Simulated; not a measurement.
# Charge state −1 of V_O in ThSiO4 (I4_1/amd), part 2 of 2

Wanted: the geometry of V_O at charge −1 in ThSiO4 (I4_1/amd), and the states that it brings. We take a cell of 48 host atoms with 1 O taken out.

Plane-wave PAW DFT, r2SCAN; relaxation and single points of a defect supercell at fixed charge in a uniform background.

So far: Starting point; Relaxation, r2SCAN.

### Step 2. Relaxation, r2SCAN (continued)

Level of this step: plane-wave PAW DFT, r2SCAN; relaxation of all atoms of a defect supercell at fixed charge in a uniform background.

The steps of the relaxation:

```csv
step,energy less that of the first step (eV),largest force component (eV/Å)
1,0.0000,4.7351
2,-1.8021,3.1224
3,-3.2660,1.5306
4,-3.5133,0.6264
5,-3.6827,0.2206
6,-3.6592,0.3316
7,-3.7074,0.0874
8,-3.7092,0.0667
9,-3.7106,0.0225
```

Relaxation step 6 was tried and not accepted.

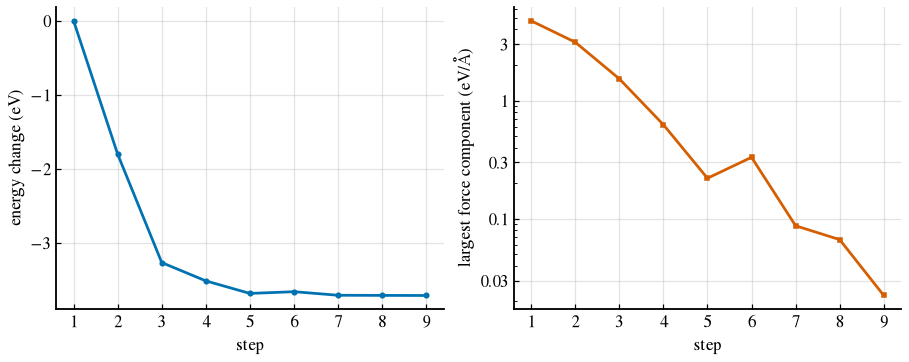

Energy and largest force along the relaxation.

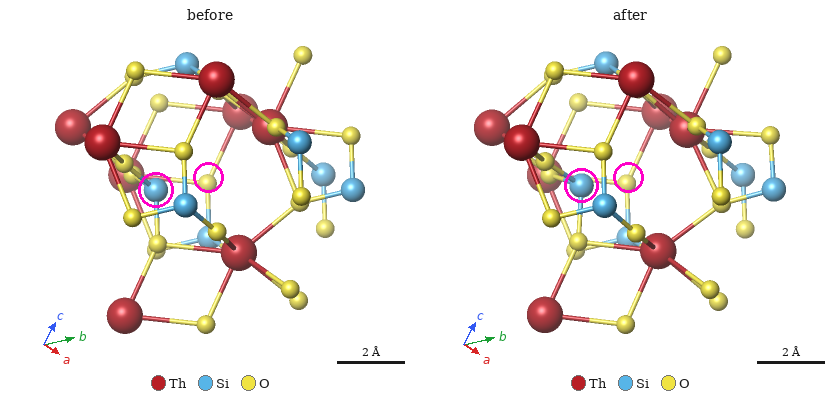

Before and after: the atoms that start within 5 Å of the centre. Si11, which moves most, is ringed if it is among them. A ring with no atom in it marks the empty centre.

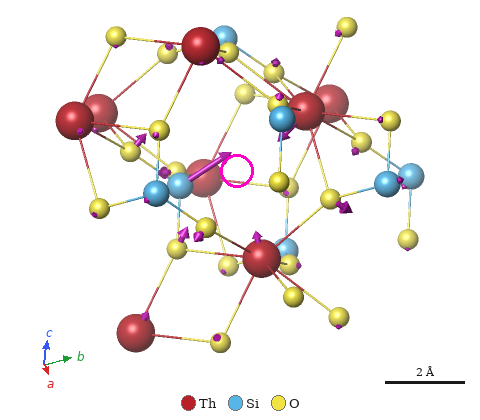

Displacements in the relaxation from the typed sites near the centre, exaggerated, the mean shift taken out; the longest in the cell stands for 0.23 Å. A ring marks the centre wherever it is empty.

The atoms that moved most (Å, from the sites as typed, ahead of the random displacement, the mean shift of all atoms taken out):

```csv
atom,dx,dy,dz,length
Si11,0.218,-0.050,0.059,0.231
Th6,-0.116,0.022,0.000,0.118
O42,0.004,-0.072,0.055,0.091
O30,0.077,0.020,-0.008,0.080
O33,-0.043,-0.017,-0.058,0.074
O46,0.072,-0.015,-0.003,0.073
O23,-0.048,0.039,0.019,0.064
O22,0.053,-0.008,0.024,0.059
```

The largest force component ends at 0.0225 eV/Å, within the tolerance of 0.03 eV/Å. The energy fell by 3.71 eV, counted from the randomly displaced start.

Neighbours of the ideal centre at the end:

```csv
atom,distance (Å)
Si11,1.429
Th6,2.267
Th4,2.417
O30,2.443
O46,2.705
O33,2.811
O42,2.919
O25,3.046
O26,3.091
```

### Step 3. Single point on the relaxed structure

This run also reports how far each state near the gap is spread, and the spin density at the nuclei.

qm1_M1.point/input.yaml reads:

```yaml
crystal:
  checkpoint: "../qm1_M1.relax.run"
  host: checkpoint
total_charge: -1
basis:
  ecutwfc: 500
  xc_grid: 2
hamiltonian:
  xc: r2scan
kpoints:
  mp_grid: { grid: [1, 1, 1] }
magnetization:
  spin_polarized: true
  initial_magnetization: 1
  spin_locking: { lock_magnetization: hard }
scf:
  occupations: { method: fermi_dirac, width: 0.01 }
  max_iter: 60
output:
  forces: true
  eigenvalues: true
  charged_corrections:
    epsilon: [3.7, 3.7, 3.93]
    static_epsilon: [14.53, 14.53, 12.47]
    defect_position: [0.494476, 0.670693, 0.505524]
  eigenstates: { localisation: true }
  populations: true
  efg: {}
checkpoint:
  read: "../qm1_M1.relax.run"
  write: "../qm1_M1.point.run"
  compress: false
  write_wavefunctions: false
  write_every: 100000
```

Launch:

```bash
$ dft run input.yaml --threads 4 --pin off --max-ram 7536MiB --backend cpu --events-out ev --progress --plain --runs-dir out
```

Numbers of over 12 decimals in the logs are rounded to 6 here.

The log of the run:

```text
[...]
crystal.checkpoint: the structure is that of <dir>, a `relax` run, at its step 9: its result, under r2scan at a charge of -1 e; 47 atoms read, 0 with a starting moment; crystal.structure_sha256 for this input is
Th: projections on atomic orbitals take those of the free atom [Xe 4f14 5d10] 5f0 6s2 6p6 6d2 7s2, of charge +0.00 (hamiltonian.pseudopotentials.projection_atoms); [...]
Th: output.efg is read without spin–orbit coupling, which moves field gradients at and beside such atoms by some per cent and up to a factor of two; PAW files take it under magnetization.noncollinear and magnetization.spin_orbit
[...]
Crystal: 47 atoms, lattice volume = 647.190 Å³
Basis set: ecut = 500 eV, 16423 PW (Γ), exchange–correlation on 144×144×150 points (8 copies of the dense FFT grid, shifted against one another)
Bands: 205, of which v1, the nominal top of the filled ones, is band 158 counted from 1 (157 counted from 0)
Symmetry: 1 space group operations
[...]
k-points: 1
[...]
Stability of the state it starts from, as read at its close in the collinear treatment: not read, because the mixer in use, unlike msr1, does not test its closes by its own steps (another_mixer); its run was given moments
Starting moments: Σ|m| = 1 μB on 47 of 47 sites; this step starts from the density that it was given
[...]
SCF iter   2: F=-128769.916716 eV  HF=-128769.916716 eV  |F-HF|=1.91e-9  |Δ(HF+E_count)|=   1.91e-9  Δρ=4.52e-7 (↑4.52e-7 ↓3.74e-7)  dr2=3.79e-9  dr2_τ=3.39e-11  dr2_m=3.86e-11  M=1.000 μB ∫|m|=1.098 μB  ethr=1.63e-12  ⟨swp⟩=3.0  Hψ=724  notcnv=0
SCF 1 converged in 2 iterations: F = -128769.916716 eV  dr2 = 3.79e-9
[...]
this state was not tested for a lower state beside it, because the mixer in use, unlike msr1, does not test its closes by its own steps (another_mixer; see scf.mixing.algorithm and scf.lower_state_search)
SCF converged after 2 iterations
Magnetization: 1.0000 μB (158.0000 up, 157.0000 down)
Absolute magnetization: 1.0997 μB (∫|ρ↑−ρ↓|, with the PAW one-centre terms)
[...]
Per-site moments (μB) at R_I (Å): [(0.0021221, 0.972161), (0.00249285, 0.974300), (0.00997938, 0.978128), [... 44 left out ...]
Free energy (F): -128769.916716 eV
[...]
Internal energy: -128769.916716 eV  (E = F + TS)
E sigma→0 (E₀):  -128769.916716 eV
Fermi energy:    12.390286 (↑ 12.390296, ↓ 11.001896) eV
[...]
--- Forces (eV/Å), atoms counted from 1 ---
  atom   1  Th     0.00539159    -0.00698865     0.00406244
  atom   2  Th     0.00087972    -0.00083978    -0.02248869
  [... 1 atom left out ...]
  atom   4  Th     0.01269387    -0.00705016     0.00765599
  [... 1 atom left out ...]
  atom   6  Th    -0.00332439    -0.01503081     0.01785392
  [... 4 atoms left out ...]
  atom  11  Si     0.00127934     0.01880852     0.01739357
  [... 8 atoms left out ...]
  atom  20  O     -0.00073841    -0.00339876    -0.00397096
  [... 4 atoms left out ...]
  atom  25  O      0.00084237     0.00009172    -0.01546853
  atom  26  O      0.00650900     0.00992507    -0.00030381
  [... 3 atoms left out ...]
  atom  30  O      0.00131635    -0.01506592    -0.00213243
  [... 2 atoms left out ...]
  atom  33  O     -0.00636382    -0.01186754     0.01499179
  [... 8 atoms left out ...]
  atom  42  O     -0.00799250    -0.00323016     0.01719940
  [... 3 atoms left out ...]
  atom  46  O     -0.01968385     0.01564287    -0.01661584
  [... 1 atom left out ...]
  max |Σ_I F_I| component: 3.71e-4 eV/Å
--- PAW observables at the nuclei: V_zz in 10²¹ V/m², potentials from the cell's mean, atoms counted from 1 ---
  [... 6 lines on atoms farther from the defect left out ...]
  atom   4  Th V_zz =   +23.948337   η = 0.7894   by run symmetry: allowed
            electrostatic potential = -20414.180263 V   contact ρ = 31061850.911132 e/Å³   contact ρ_s (e/Å³): all electrons +3.717493, valence +6.221760
  [... 2 lines on atoms farther from the defect left out ...]
  atom   6  Th V_zz =   +37.854149   η = 0.5081   by run symmetry: allowed
[...]
atom  11  Si V_zz =    -5.928578   η = 0.2517   by run symmetry: allowed
[...]
atom  20  O  V_zz =    +4.961576   η = 0.2571   by run symmetry: allowed
[...]
atom  25  O  V_zz =    +4.859462   η = 0.1330   by run symmetry: allowed
[...]
atom  26  O  V_zz =    +4.588678   η = 0.1068   by run symmetry: allowed
[...]
atom  30  O  V_zz =    +4.880601   η = 0.0481   by run symmetry: allowed
[...]
atom  33  O  V_zz =    +4.648355   η = 0.1574   by run symmetry: allowed
[...]
atom  42  O  V_zz =    +4.661080   η = 0.0445   by run symmetry: allowed
[...]
atom  46  O  V_zz =    +5.204437   η = 0.1339   by run symmetry: allowed
[...]
F Makov-Payne    = n/a  (the rows are of the electrons' constant alone; dft place-levels tells what screens the charge)
[...]
--- Band table (eV) ---
[...]
--- Löwdin populations: 47 sites ---
  site symbol       q [e]    m [muB]
     0     Th     10.6555     0.0049
     1     Th     10.6640     0.0080
  [... 1 atom left out ...]
     3     Th     10.8595     0.3320
  [... 1 atom left out ...]
     5     Th     10.8620     0.4676
  [... 4 atoms left out ...]
    10     Si      2.9877     0.0611
  [... 8 atoms left out ...]
    19      O      6.7108     0.0082
  [... 4 atoms left out ...]
    24      O      6.7044    -0.0026
    25      O      6.7146     0.0028
  [... 3 atoms left out ...]
    29      O      6.6812    -0.0025
  [... 2 atoms left out ...]
    32      O      6.6706     0.0107
  [... 8 atoms left out ...]
    41      O      6.7018    -0.0022
  [... 3 atoms left out ...]
    45      O      6.6858    -0.0012
  [... 1 atom left out ...]
  spilling = 0.007452 (of n_electrons = 315.000000)
```

It took 22 s on 4 threads of Arm Neoverse V1, shared host; peak memory 1.5 GiB; 78 s of CPU time.

States next to the filling edge at the first k-point, on the run's own zero (eigenstates.tsv). The participation number counts the atoms that a state is spread over, of 47; bands count from 0.

```csv
spin,band,energy (eV),occupation,participation,largest share on,share
down,151,6.782,1.00,18.9,O20,0.09
down,152,6.810,1.00,14.8,O30,0.15
down,153,6.862,1.00,12.4,O30,0.17
down,154,7.041,1.00,21.6,O35,0.10
down,155,7.093,1.00,14.6,O46,0.13
down,156,9.231,1.00,3.8,Si11,0.48
down,157,12.774,0.00,13.8,Th1,0.16
down,158,12.795,0.00,13.4,Th1,0.16
down,159,12.899,0.00,6.1,Th3,0.33
down,160,12.951,0.00,8.8,Th1,0.22
down,161,12.972,0.00,9.7,Th1,0.18
up,152,6.806,1.00,15.2,O30,0.15
up,153,6.859,1.00,12.4,O30,0.17
up,154,7.037,1.00,21.4,O35,0.10
up,155,7.089,1.00,14.7,O46,0.13
up,156,9.048,1.00,4.2,Si11,0.46
up,157,12.070,1.00,5.5,Th6,0.34
up,158,12.711,0.00,8.8,Th6,0.25
up,159,12.779,0.00,11.9,Th1,0.16
up,160,12.897,0.00,6.4,Th3,0.30
up,161,12.943,0.00,9.0,Th1,0.19
up,162,12.953,0.00,9.9,Th1,0.17
```

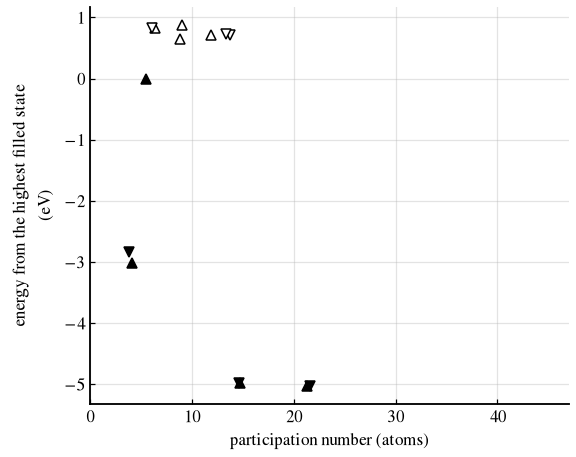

States next to the filling edge at the first k-point: energy against spread. Filled marks are occupied, open marks empty; triangles up and down are the spins.

Under r2SCAN at the zone centre alone, the highest filled state is spin up, spread over 6 of 47 atoms, and the lowest empty one, 0.64 eV above it, is spin up, spread over 9 of 47 atoms.

Löwdin populations of the atoms near the centre, and their excess over far atoms of the same element, which can also hold differences between inequivalent host sites (the log counts sites from 0):

```csv
atom,distance from the centre (Å),electrons,excess
Si11,1.43,2.988,0.700
Th6,2.27,10.862,0.198
Th4,2.42,10.860,0.196
O30,2.44,6.681,-0.033
O46,2.70,6.686,-0.029
O33,2.81,6.671,-0.044
O42,2.92,6.702,-0.013
O25,3.05,6.704,-0.010
```

The largest moments in the atoms' spheres: Th6 0.18, Th4 0.12, Th3 0.01, O20 0.01, Th5 0.01, O33 0.01 μB.

Contact couplings A = (2/3) μ0 ge μB gN μN ρs / (2S h), for each element's most abundant magnetic isotope:

```csv
atom,isotope,distance from the centre (Å),contact spin density (e/Å³),A (MHz)
Th4,229Th,2.42,3.72,79.3
Th6,229Th,2.27,2.46,52.6
Si11,29Si,1.43,0.198,-26.0
O33,17O,2.81,0.246,-22.1
Si15,29Si,4.39,0.110,-14.5
O28,17O,4.60,0.0539,-4.8
O23,17O,3.14,0.0537,-4.8
O42,17O,2.92,0.0525,-4.7
O46,17O,2.70,-0.0424,3.8
O39,17O,4.45,0.0394,-3.5
```

From the caveats of place-levels on the r2SCAN run of this state at the zone centre alone, each cut to its opening words:

- charge −1 (1 μB): its only k-point is the zone centre, where a defect's energies can be off by tenths of an eV or more
- charge −1 (1 μB): the far atoms show a dipole or second moment of the defect's charge, for which the correction takes or leaves out 0.74 eV: further moments aren't read, and the [...]
- charge −1 (1 μB): flagged: stability check not made

### Step 4. Summary of results

| Quantity | Value |
| --- | --- |
| charge | −1 |
| total moment | 1.00 μB, locked in the input |
| energy gained in the first finished relaxation of this state as set up | 3.71 eV, from the randomly displaced start |
| largest displacement from the ideal sites | 0.23 Å |
| atoms nearest to the centre | Si 1.43, Th 2.27, Th 2.42, O 2.44, O 2.70, O 2.81 Å |
| correction by place-levels, image charge and alignment (r2SCAN) | 0.34 eV |
| highest filled state at the first k-point | spin up, spread over 6 of 47 atoms |
| lowest empty state at the first k-point | 0.64 eV above it, spin up, spread over 9 of 47 atoms |
| largest contact hyperfine coupling | 79 MHz (229Th, Th4) |

What this shows: At charge −1 the cell relaxes by 3.71 eV from its start (a figure that depends in part on that start) in its first finished relaxation; after the last one (r2SCAN) atoms stand up to 0.23 Å from the ideal sites; at the first k-point the highest filled state is spread over 6 of 47 atoms and the lowest empty one lies 0.64 eV above it. place-levels (r2SCAN) holds charge −1 at 1 μB, and puts (0/−1) at 5.48 eV above the valence top, with a gap of 5.62 eV. The energy fell by 3.711 eV from the randomly displaced start; against the sites as typed, Si11 ends farthest off, by 0.23 Å, once the mean shift is taken out. Against a neutral run at the same places, place-levels reads the difference in charge as narrow (1.22 Å where it is widest against the cell, wide from 1.37 Å); the carrier so read can be that of either run. Limits: sampling at the zone centre alone can move energies of charged and open-shell states by tenths of an eV or more in cells of this size; r2SCAN makes the gap too small and tends to spread out bound carriers; spin–orbit coupling, which can matter with heavy atoms, is left out.

[Logs are printed without paths, hosts, clocks, repeated set-up lines and the standing remarks that a program may print on its own settings, such as how far it seeks lower states.]

[Hosts, paths, dates, database ids (printed as entryN), source tags and the programs' standing remarks are cut or masked in the printed files.]

[A defect's name tells the site on which it was built; relaxed atoms can leave that site.]

[For some hosts the program warned that the k-mesh of the response run may be too coarse for force constants and the static dielectric constant; such warnings are not shown here.]
